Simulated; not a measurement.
# K2MnHgF6: symmetry broken, then relaxed, part 2 of 4

Aim: for K2MnHgF6, relax the cell and disturb the structure and relax it again.

DFT PBE+U, scalar-relativistic, plane waves, PAW. Earlier steps stand in the parts before.

## 4. Relaxing cell and atoms

Input file input.yaml:

```yaml
crystal:
  lattice:
    - [0.0, 4.4298291457, 4.4298291457]
    - [4.4298291457, 0.0, 4.4298291457]
    - [4.4298291457, 4.4298291457, 0.0]
  atoms:
    - { symbol: K, position: [0.25, 0.25, 0.25] }
    - { symbol: K, position: [0.75, 0.75, 0.75] }
    - { symbol: Mn, position: [0.0, 0.0, 0.0], spin: 4.63 }
    - { symbol: Hg, position: [0.5, 0.5, 0.5] }
    - { symbol: F, position: [0.2388718659, 0.2388718659, 0.7611281341] }
    - { symbol: F, position: [0.2388718659, 0.7611281341, 0.7611281341] }
    - { symbol: F, position: [0.7611281341, 0.7611281341, 0.2388718659] }
    - { symbol: F, position: [0.2388718659, 0.7611281341, 0.2388718659] }
    - { symbol: F, position: [0.7611281341, 0.2388718659, 0.7611281341] }
    - { symbol: F, position: [0.7611281341, 0.2388718659, 0.2388718659] }
basis:
  ecutwfc: 420
kpoints:
  mp_grid: { grid: [6, 6, 6] }
hamiltonian:
  xc: pbe
  hubbard: { sites: [{ species: Mn, l: d, u_eff: 3.9 }] }
scf:
  occupations: { method: gaussian, width: 0.02 }
output:
  forces: true
  stress: true
  eigenvalues: true
  populations: true
  write_density: true
  write_potential: true
  elf: true
  volumetric_format: npy
magnetization:
  spin_polarized: true
relax:
  adjacent_minimum: "off"
  f_tol: 0.005
  max_steps: 80
  cell: { stress_tol: 0.05 }
```

The run is started by

```sh
> dft run input.yaml --threads 2 --pin off --max-ram 5120MiB --backend cpu --events-out ev --progress --plain --runs-dir out
```

The program printed:

```text
Warning: RAYON_NUM_THREADS=2 ignored (pool sized by the plan → 2); use --threads N
K: projections on atomic orbitals take those of the free atom [Ne] 3s2 3p6 4s1, of charge +0.00 (hamiltonian.pseudopotentials.projection_atoms); the dataset's partial waves leave at most 2.3e-7 of an orbital's norm unspanned inside its sphere
Mn: projections on atomic orbitals take those of the free atom [Ne] 3s2 3p6 3d5 4s2, of charge +0.00 (hamiltonian.pseudopotentials.projection_atoms); the dataset's partial waves leave at most 9.0e-7 of an orbital's norm unspanned inside its sphere
Hg: projections on atomic orbitals take those of the free atom [Kr 4d10 4f14] 5s2 5p6 5d10 6s2, of charge +0.00 (hamiltonian.pseudopotentials.projection_atoms); the dataset's partial waves leave at most 1.0e-4 of an orbital's norm unspanned inside its sphere
F: projections on atomic orbitals take those of the free atom [He] 2s2 2p5, of charge +0.00 (hamiltonian.pseudopotentials.projection_atoms); the dataset's partial waves leave at most 1.6e-8 of an orbital's norm unspanned inside its sphere
Engine: dft, x86_64-unknown-linux-gnu
Pseudopotentials: kind: paw
Pseudopotential: K, paw, valence charge 9, recommended cutoff 420 eV (normal), K.paw
Pseudopotential: Mn, paw, valence charge 15, recommended cutoff 420 eV (normal), Mn.paw
Pseudopotential: Hg, paw, valence charge 20, recommended cutoff 420 eV (normal), Hg.paw
Pseudopotential: F, paw, valence charge 7, recommended cutoff 420 eV (normal), F.paw
Functional definition: PBE
  parameter kappa = 0.804
  parameter beta = 0.06672455060314922
  exchange = pbe_x(kappa = kappa, mu = beta*pi^2/3)
  correlation = pbe_c(beta = beta)
Crystal: 10 atoms, lattice volume = 173.856 Å³
Basis set: ecut = 420 eV, 3479 PW (Γ), exchange–correlation on 90×90×90 points (8 copies of the dense FFT grid, shifted against one another)
Bands: 60, of which v1, the nominal top of the filled ones, is band 48 counted from 1 (47 counted from 0)
Symmetry: 48 space group operations
Space group: Fm-3m (ITA 225), of the structure as read, at distance tolerance 5.6e-5 Å
Magnetic group: BNS 225.116 (UNI 1618), of the structure as read, at distance tolerance 5.6e-5 Å
k-points: 16 of 216
Non-local potential: K, projectors of the file, l = 0: 3, l = 1: 2, l = 2: 2
Non-local potential: Mn, projectors of the file, l = 0: 3, l = 1: 2, l = 2: 3, l = 3: 1
Non-local potential: Hg, projectors of the file, l = 0: 3, l = 1: 2, l = 2: 2, l = 3: 1
Non-local potential: F, projectors of the file, l = 0: 2, l = 1: 2, l = 2: 1
PAW form: soft (Blöchl's): semilocal exchange-correlation on the pseudo side does not see the compensation charge
PAW one-centre angular grid: K, 110 points (default); XC on 64 Gauss nodes
PAW one-centre angular grid: Mn, 590 points (default); XC on 64 Gauss nodes
PAW one-centre angular grid: Hg, 590 points (default); XC on 64 Gauss nodes
PAW one-centre angular grid: F, 110 points (default); XC on 64 Gauss nodes
Initial density: superposition of atomic densities (chi_scale 0.1, normalization cell, long waves kept (reshape's long-wave potential 0.02 eV rms))
Starting moments: Σ|m| = 4.63 μB on 1 of 10 sites
Initial wavefunctions: pseudopotential atomic-orbital guess
Functional: x = pbe(κ = 0.804, μ = 0.2195149727645171), c = pbe(β = 0.06672455060314922)
SCF iter   1: F=—  HF=-25666.255665 eV  |F-HF|=—  |Δ(HF+E_count)|=         —  Δρ=2.85e-1 (↑1.39e-1 ↓2.85e-1)  dr2=2.93e2  dr2_m=1.49e1  M=0.832 μB ∫|m|=0.999 μB  β_m=0.30  ethr=3.10e-3  ⟨swp⟩=8.0  Hψ=8013  notcnv=0  defer=1
preconditioner: auto → Kerker (q_TF=auto, 2.467 Å⁻¹)  [metal: Δε(μ)=0.006 eV  Ē_g=13.002 eV  σ=0.020 eV  W_gap=0.17  n_scr=58 (ndim 8)  ℏωp=24.4 eV  f_vac=0.057  D(μ)=24.17/eV (n_scr^D=338)]
spin=Collinear: Kerker preconditioning applied to the charge; magnetization (m = ρ↑ − ρ↓) channel mixes plain (no charge-response kernel on spin).
SCF iter   2: F=—  HF=-25647.223188 eV  |F-HF|=—  |Δ(HF+E_count)|=    1.90e1  Δρ=8.45e-2 (↑8.45e-2 ↓7.36e-2)  dr2=4.11e1  dr2_m=4.32e-1  M=3.000 μB ∫|m|=3.822 μB  β_m=1.00  ethr=3.10e-3  ⟨swp⟩=5.9  Hψ=6786  notcnv=0  defer=193
preconditioner: auto → Resta (q_TF=auto, 2.467 Å⁻¹)  ε∞=3.7  [insulator: Δε(μ)=0.340 eV  Ē_g=14.788 eV  σ=0.020 eV  W_gap=1.00  n_scr=58 (ndim 8)  ℏωp=24.4 eV  f_vac=0.055  D(μ)=0.00/eV (n_scr^D=0)  ε∞_Penn≈3.7]
spin=Collinear: Resta preconditioning applied to the charge; magnetization (m = ρ↑ − ρ↓) channel mixes plain (no charge-response kernel on spin).
SCF iter   3: F=—  HF=-25642.933643 eV  |F-HF|=—  |Δ(HF+E_count)|=    4.29e0  Δρ=5.38e-2 (↑4.91e-2 ↓5.38e-2)  dr2=2.66e0  dr2_m=3.58e0  M=5.000 μB ∫|m|=5.002 μB  β_m=1.00  ethr=3.10e-3  ⟨swp⟩=4.0  Hψ=4292  notcnv=0  defer=200
SCF iter   4: F=—  HF=-25642.712777 eV  |F-HF|=—  |Δ(HF+E_count)|=   2.21e-1  Δρ=1.21e-2 (↑1.21e-2 ↓1.09e-2)  dr2=9.78e-1  dr2_m=2.24e-2  M=5.000 μB ∫|m|=5.009 μB  β_m=1.00  ethr=2.80e-3  ⟨swp⟩=2.7  Hψ=3908  notcnv=0  defer=185
SCF iter   5: F=—  HF=-25642.979002 eV  |F-HF|=—  |Δ(HF+E_count)|=   2.66e-1  Δρ=6.43e-3 (↑6.43e-3 ↓4.99e-3)  dr2=2.10e-1  dr2_m=5.57e-3  M=5.000 μB ∫|m|=5.013 μB  β_m=0.30  ethr=1.03e-3  ⟨swp⟩=3.5  Hψ=4825  notcnv=0  defer=181
Mixer restart at iter 5: flushing history
spin-set hold released at iteration 5 (site moments contracting): the magnetisation degrees of freedom join the quasi-Newton model from the next iteration; the mixer history was flushed
SCF iter   6: F=—  HF=-25643.174823 eV  |F-HF|=—  |Δ(HF+E_count)|=   1.96e-1  Δρ=3.93e-3 (↑3.93e-3 ↓3.60e-3)  dr2=1.02e-1  dr2_m=2.56e-3  M=5.000 μB ∫|m|=5.014 μB  β_m=0.62  ethr=2.21e-4  ⟨swp⟩=3.0  Hψ=2894  notcnv=0  defer=181
SCF iter   7: F=—  HF=-25643.396427 eV  |F-HF|=—  |Δ(HF+E_count)|=   2.22e-1  Δρ=2.71e-3 (↑2.71e-3 ↓1.35e-3)  dr2=1.83e-2  dr2_m=2.71e-3  M=5.000 μB ∫|m|=5.016 μB  β_m=0.60  ethr=1.07e-4  ⟨swp⟩=4.4  Hψ=3788  notcnv=0  defer=181
SCF iter   8: F=—  HF=-25643.394032 eV  |F-HF|=—  |Δ(HF+E_count)|=   2.39e-3  Δρ=6.34e-4 (↑5.81e-4 ↓6.34e-4)  dr2=2.95e-3  dr2_m=1.59e-4  M=5.000 μB ∫|m|=5.016 μB  β_m=0.76  ethr=1.93e-5  ⟨swp⟩=3.2  Hψ=4025  notcnv=0  defer=185
SCF iter   9: F=—  HF=-25643.394554 eV  |F-HF|=—  |Δ(HF+E_count)|=   5.22e-4  Δρ=3.28e-4 (↑3.28e-4 ↓2.86e-4)  dr2=5.86e-4  dr2_m=6.48e-6  M=5.000 μB ∫|m|=5.015 μB  β_m=0.76  ethr=3.11e-6  ⟨swp⟩=2.4  Hψ=2982  notcnv=0  defer=185
[... 1 line left out ...]
SCF iter  11: F=—  HF=-25643.394564 eV  |F-HF|=—  |Δ(HF+E_count)|=   3.53e-6  Δρ=2.92e-5 (↑2.92e-5 ↓2.18e-5)  dr2=1.08e-6  dr2_m=8.46e-7  M=5.000 μB ∫|m|=5.015 μB  β_m=0.82  ethr=1.02e-7  ⟨swp⟩=2.4  Hψ=2952  notcnv=0  defer=185
iter 12 did not close the SCF: its close was put off until two iterations running show no level that it waits for move by more than its bar (scf_convergence_deferred on its scf_iter line)
SCF iter  12: F=-25643.394565 eV  HF=-25643.394565 eV  |F-HF|=7.33e-8  |Δ(HF+E_count)|=   1.04e-6  Δρ=2.94e-6 (↑2.68e-6 ↓2.94e-6)  dr2=4.57e-8  dr2_m=2.94e-9  M=5.000 μB ∫|m|=5.015 μB  β_m=0.91  ethr=1.05e-10  ⟨swp⟩=16.3  Hψ=15722  notcnv=0
iter 13 did not close the SCF: its close was put off until two iterations running show no level that it waits for move by more than its bar (scf_convergence_deferred on its scf_iter line)
SCF iter  13: F=-25643.394565 eV  HF=-25643.394565 eV  |F-HF|=4.08e-9  |Δ(HF+E_count)|=   7.82e-8  Δρ=7.18e-7 (↑6.01e-7 ↓7.18e-7)  dr2=3.59e-9  dr2_m=7.38e-11  M=5.000 μB ∫|m|=5.015 μB  β_m=0.96  ethr=4.81e-11  ⟨swp⟩=5.1  Hψ=10256  notcnv=0
SCF iter  14: F=-25643.394565 eV  HF=-25643.394565 eV  |F-HF|=1.96e-10  |Δ(HF+E_count)|=   5.09e-9  Δρ=3.17e-7 (↑3.17e-7 ↓1.30e-7)  dr2=2.90e-10  dr2_m=2.37e-11  M=5.000 μB ∫|m|=5.015 μB  ethr=3.77e-12  ⟨swp⟩=4.9  Hψ=9807  notcnv=0
SCF 1 converged in 14 iterations: F = -25643.394565 eV  dr2 = 2.90e-10
relax step   1: F+E_penalty+E_count = -25643.39456549 eV  Δ(F+E_penalty+E_count) = +0.000e0 eV  max|allowed force component| = 1.810e-3 eV/Å  Δτ_max = 0.0000 Å  P = +0.005 GPa  Ω = 173.856 Å³  (14 SCF iters, dr2 threshold 1.00e-7 eV, accepted)
Initial density: handed on by an earlier stage of this run
Starting moments: Σ|m| = 4.63 μB on 1 of 10 sites; this step starts from the density that it was given
Initial wavefunctions: pseudopotential atomic-orbital guess (no wavefunctions were taken with the density)
iter 1 solved again at ethr=1.47e-7 eV; its pass at ethr=3.10e-3 eV (dr2=1.40e-4 eV) is discarded
SCF iter   1: F=—  HF=-25643.394407 eV  |F-HF|=—  |Δ(HF+E_count)|=         —  Δρ=2.79e-7 (↑2.79e-7 ↓1.93e-7)  dr2=3.93e-10  dr2_m=1.24e-11  M=5.000 μB ∫|m|=5.015 μB  β_m=0.30  ethr=1.47e-7  ⟨swp⟩=3.4  Hψ=13255  notcnv=0
eigensolver tolerance schedule: the retry pair's looser diagonalisation over-reported the residual by 355588.72 of it (diagonalisation noise at an unbounded share of the residual, at the tolerance the schedule requests for it); recorded, not acted on — ethr = c·dr2/N_el stays at c = 1.0e-1
preconditioner: auto → Resta (q_TF=auto, 2.467 Å⁻¹)  ε∞=3.7  [insulator: Δε(μ)=0.944 eV  Ē_g=14.806 eV  σ=0.020 eV  W_gap=1.00  n_scr=58 (ndim 8)  ℏωp=24.4 eV  f_vac=0.155  D(μ)=0.00/eV (n_scr^D=0)  ε∞_Penn≈3.7]
spin=Collinear: Resta preconditioning applied to the charge; magnetization (m = ρ↑ − ρ↓) channel mixes plain (no charge-response kernel on spin).
SCF iter   2: F=—  HF=-25643.394565 eV  |F-HF|=—  |Δ(HF+E_count)|=   1.58e-4  Δρ=2.08e-7 (↑2.08e-7 ↓1.00e-7)  dr2=1.39e-10  dr2_m=9.81e-12  M=5.000 μB ∫|m|=5.015 μB  β_m=0.39  ethr=1.00e-12  ⟨swp⟩=3.1  Hψ=4683  notcnv=0
SCF iter   3: F=-25643.394565 eV  HF=-25643.394565 eV  |F-HF|=1.13e-10  |Δ(HF+E_count)|=  9.46e-11  Δρ=1.07e-7 (↑1.07e-7 ↓6.89e-8)  dr2=6.83e-11  dr2_m=1.95e-12  M=5.000 μB ∫|m|=5.015 μB  ethr=1.00e-12  ⟨swp⟩=6.2  Hψ=9024  notcnv=0
SCF 2 converged in 3 iterations: F = -25643.394565 eV  dr2 = 6.83e-11
relax step   2: F+E_penalty+E_count = -25643.39456549 eV  Δ(F+E_penalty+E_count) = -1.055e-10 eV  max|allowed force component| = 1.809e-3 eV/Å  Δτ_max = 0.0000 Å  P = +0.005 GPa  Ω = 173.856 Å³  stress off target by 4.56e-3 GPa  SCF on the basis re-selected at this cell (its energy is not comparable with the rows above)  (3 SCF iters)
basis re-selected at this cell: Δ(F+E_penalty+E_count) = -1.055e-10 eV, ΔP = -0.000 GPa vs the last step (what re-selecting the basis moved, of the pressure what is left beyond the Pulay correction that the steps carried, after the strain that the cell walked since its last selection, with what the two solves' SCF thresholds leave and, on support functions, any second-order correction that the steps lacked; it is no measure of the basis error at this ecutwfc). This SCF's stress stands 4.56e-3 GPa from its target on what of the cell is left free (relax.cell.stress_tol is 5.00e-2 GPa) and its largest allowed force component is 1.81e-3 eV/Å (relax.f_tol is 5.00e-3 eV/Å): within both
SCF converged after 3 iterations
Magnetization: 5.0000 μB (50.0000 up, 45.0000 down)
Absolute magnetization: 5.0155 μB (∫|ρ↑−ρ↓|, with the PAW one-centre terms)
Spin contamination: 0.0066 ħ² per cell (⟨S²⟩ above its minimum at these occupations)
Per-site moments (μB) at R_I (Å): [(0.0005166786020866675, 1.2927392912169726), (0.0005166786020870148, 1.2927392912169724), (4.207889288283979, 0.8729832817625385), (0.019301829403076592, 0.9543212408387114), (0.023284498340510454, 0.8729832817625387), (0.02328449834051032, 0.8729832817625387), (0.02328449834051024, 0.8729832817625387), (0.023284498340510405, 0.8729832817625385), (0.023284498340510502, 0.8729832817625387), (0.02328449834051034, 0.8729832817625385)]
Free energy (F): -25643.394565 eV
Harris-Foulkes:  -25643.394565 eV  (|F-HF|=1.13e-10)
Internal energy: -25643.394565 eV  (E = F + TS)
E sigma→0 (E₀):  -25643.394565 eV
Fermi energy:    5.225026 eV
--- Per-component energies (eV) ---
  E_band       = -1297.188459
  E_kinetic    = 2642.923942
  E_local      = -11191.121558  (includes V_loc(G=0)·N_el)
  E_nonlocal   = 798.791236
  E_hartree    = 4504.909822
  E_xc         = -1077.745742
  E_vxc        = -1343.537509  (∫ρ·V_xc dr)
  E_hubbard    = 0.483839  (on-site DFT+U / exact-exchange correction)
  E_vhub       = -9.135683  (the Hubbard potential's part of the band-sum identity)
  E_paw        = -14019.621448  (= ΣΔE_a)
  E_vpaw       = -1204.942173  (= ΣTr[D̂ρ^β])
  E_aug_tail   = 0.013381  (compensation charges beyond the density's cutoff)
  E_ewald      = -7302.028038
  E_smearing   = -0.000000  (= −TS)
  E_closure    = 0.000000  (closes the sum)
  Σ components = -25643.394565   (vs F -25643.394565, Δ=0.00e0)
--- Forces (eV/Å), atoms counted from 1 ---
  atom   1  K     -0.00000000    -0.00000000    -0.00000000
  atom   2  K      0.00000000     0.00000000     0.00000000
  atom   3  Mn     0.00000000     0.00000000     0.00000000
  atom   4  Hg     0.00000000     0.00000000    -0.00000000
  atom   5  F      0.00000000     0.00000000     0.00180934
  atom   6  F     -0.00180934     0.00000000     0.00000000
  atom   7  F      0.00000000     0.00000000    -0.00180934
  atom   8  F      0.00000000     0.00180934    -0.00000000
  atom   9  F     -0.00000000    -0.00180934    -0.00000000
  atom  10  F      0.00180934    -0.00000000     0.00000000
  max |Σ_I F_I| component: 1.41e-18 eV/Å
--- Stress (GPa, compression-positive) ---
        0.004562      -0.000000       0.000000
       -0.000000       0.004562       0.000000
       -0.000000       0.000000       0.004562
  P = ⅓ Tr σ = 0.0046 GPa (0.046 kbar)
--- Band table (eV; the first three rows and the last of 32) ---
  k-point 0 ↑: bands = ["-108.2547", "-75.2696", "-56.7993", "-56.7993", "-56.7993", "-44.0332", "-44.0332", "-44.0332", "-24.2300", "-24.2189", "-17.4423", "-17.1656", "-17.1656", "-17.1590", "-17.1590", "-17.1590", "-7.7487", "-7.7487", "-7.7487", "-7.6885", "-7.6885", "-7.6885", "-1.7579", "-1.7579", "-1.6232", "-0.8393", "-0.8393", "-0.8393", "0.1835", "0.1835", "0.1835", "0.6398", "0.6398", "0.6398", "1.2086", "1.2086", "1.6903", "1.6903", "1.6903", "1.7467", "1.7467", "1.7467", "2.0918", "2.0918", "2.0918", "2.7986", "2.7986", "2.7986", "4.7516", "4.7516", "5.6966", "10.6647", "11.1297", "11.1297", "11.1297", "11.7695", "11.7695", "13.6117", "13.7824", "13.7824"]
[... 3 lines left out ...]
Occupation matrices written to <dir>
--- Relaxed structure (1 steps of the walk, 1 accepted, 1 SCFs on fresh bases) ---
  F+E_penalty+E_count = -25643.39456549 eV   max|allowed force component| = 1.809e-3 eV/Å   (the final SCF, on the basis selected at the relaxed cell)
  cell:  # Å, volume = 173.8565 Å³
    - [0.0, 4.4298291457, 4.4298291457]
    - [4.4298291457, 0.0, 4.4298291457]
    - [4.4298291457, 4.4298291457, 0.0]
  atoms:
    - { symbol: K, position: [0.25, 0.25, 0.25] }
    - { symbol: K, position: [0.75, 0.75, 0.75] }
    - { symbol: Mn, position: [0.0, 0.0, 0.0] }
    - { symbol: Hg, position: [0.5, 0.5, 0.5] }
    - { symbol: F, position: [0.2388718659, 0.2388718659, 0.7611281341] }
    - { symbol: F, position: [0.23887186589999998, 0.7611281341, 0.7611281341] }
    - { symbol: F, position: [0.7611281341, 0.7611281341, 0.23887186589999998] }
    - { symbol: F, position: [0.23887186589999998, 0.7611281341, 0.23887186589999998] }
    - { symbol: F, position: [0.7611281341, 0.23887186589999998, 0.7611281341] }
    - { symbol: F, position: [0.7611281341, 0.23887186589999998, 0.23887186589999998] }
--- Löwdin populations: 10 sites ---
  site symbol       q [e]    m [muB]
     0      K      8.1840     0.0016
     1      K      8.1840     0.0016
     2     Mn     13.5423     4.7466
     3     Hg     18.5825     0.0533
     4      F      7.6912     0.0284
     5      F      7.6912     0.0284
     6      F      7.6912     0.0284
     7      F      7.6912     0.0284
     8      F      7.6912     0.0284
     9      F      7.6912     0.0284
  spilling = 0.003786 (of n_electrons = 95.000000)
```

Run time: 70 s. Hardware: 2 threads of Intel Xeon at 2.50GHz (Skylake/Cascade Lake), shared host; peak memory 0.81 GiB.

The steps of the relaxation:

```csv
step,E - E(step 1) (eV/cell),largest force component (eV/Å),pressure (GPa),volume (Å³)
1,0.0000,0.0018,0.00,173.86
2,0.0000,0.0018,0.00,173.86
```

Step 1 is the start. Step 2 repeats the geometry before it on a plane-wave basis chosen anew for that cell, so its energy need not be comparable with the rows above.

Lengths and angles in the start's conventional setting:

|  | before | after | change |
| --- | --- | --- | --- |
| a (Å) | 8.860 | 8.860 | 0.0 % |
| b (Å) | 8.860 | 8.860 | 0.0 % |
| c (Å) | 8.860 | 8.860 | 0.0 % |
| volume (Å³/atom) | 17.39 | 17.39 | 0.0 % |
| shortest distance (Å) | 2.116 | 2.116 | 0.0 % |
| space group (0.01 Å) | Fm-3m | Fm-3m | same |

Forces and stress were held to the start's 48 operations: a distortion of lower symmetry was not tested.

Per atom:

```
atom  moment in the atom's sphere (μB)  Löwdin electrons
  K1                              0.00              8.18
  K2                              0.00              8.18
 Mn3                              4.21             13.54
 Hg4                              0.02             18.58
  F5                              0.02              7.69
  F6                              0.02              7.69
  F7                              0.02              7.69
  F8                              0.02              7.69
  F9                              0.02              7.69
 F10                              0.02              7.69
```

The Löwdin counts miss 0.36 of the 95 electrons, which the atomic orbitals do not span, so they are no charges.

The maps below are laid out on this run's own conventional cell (a, b, c = 8.860, 8.860, 8.860 Å).

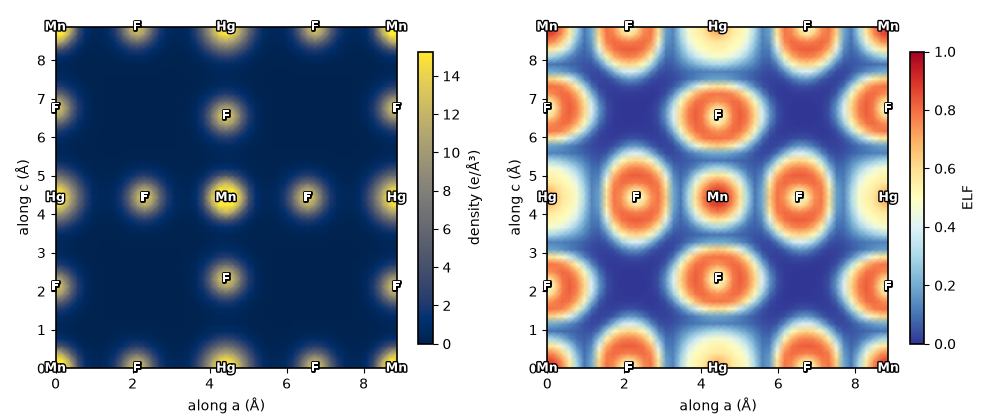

Density (left) and ELF (right) in a lattice plane of the grid's cell (edges 8.86 and 8.86 Å, at 0.000 of the third edge), which holds Mn and Hg and F. Only atoms in the plane are labelled; the density scale stops at 15.28 e/Å³. Both are smooth fields of the valence electrons: close to the nuclei they are not physical.

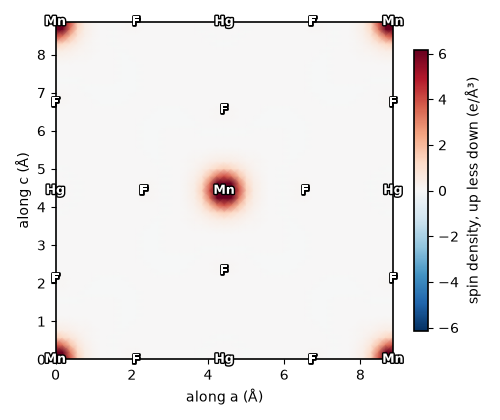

Spin density in a lattice plane of the grid's cell (edges 8.86 and 8.86 Å, at 0.000 of the third edge), which holds Mn and Hg and F.

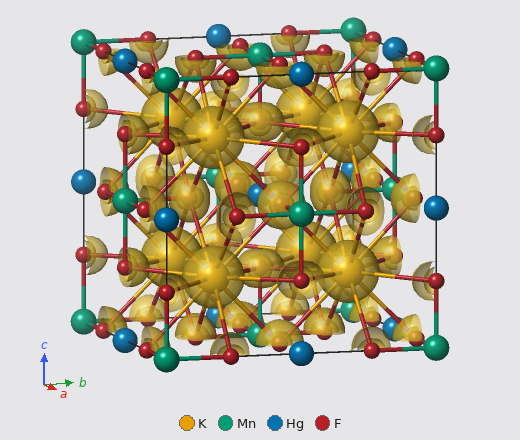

Surface of ELF = 0.77, drawn in one cell.

The highest ELF values outside the cores: 0.83 in the shell around F, 0.5 Å from F.

(Continued in part 3 of 4.)
